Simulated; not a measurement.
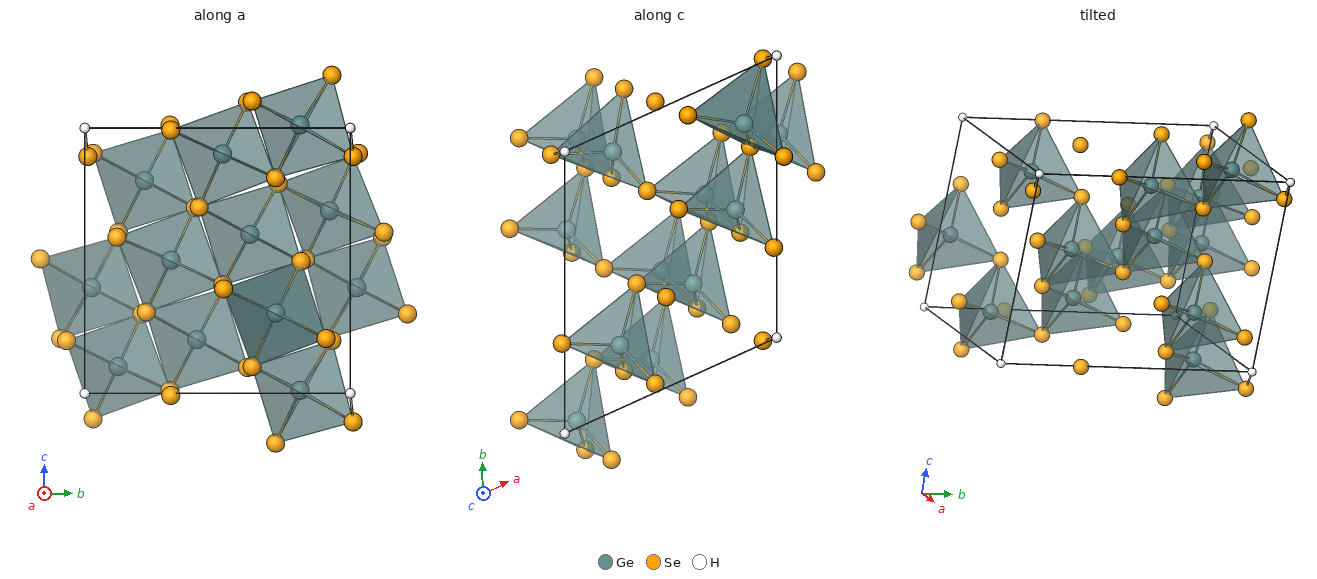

View along the a axis, along the c axis and slightly off an axis, drawn as a polyhedral model. The edges of the simulation cell are marked. A few atoms beyond the faces are included. Cell: a = 9.703 Å, b = 10.715 Å, c = 10.715 Å, α = 78.17°, β = 63.08°, γ = 63.08°.

What does the picture show?

The structure is one of Ge10HSe20. There is no symmetry operation other than the lattice translations (P1). Cell content 10 Ge, 1 H, 20 Se; Z = 1. The polyhedra are GeSe4 tetrahedra; they share corners. About every Ge there are four Se in a distorted tetrahedral arrangement at about 2.4 to 2.6 Å. Each H atom is coordinated by one Se at about 1.5 Å. The bonds build a three-dimensional framework.

The structure comes from a structure listed in the Materials Project, repeated into a supercell with a point defect put in. The atoms were relaxed in a fixed cell with the program, DFT PBE, scalar-relativistic, plane waves, PAW.

Time and hardware: the PBE relaxation behind this (31 atoms in its input) took 4.1 min of wall time on 4 threads of Intel Xeon Platinum 8259CL (Skylake/Cascade Lake), with a peak memory of 4.9 GiB. The host was shared, so the time is rough. The program was a development build.
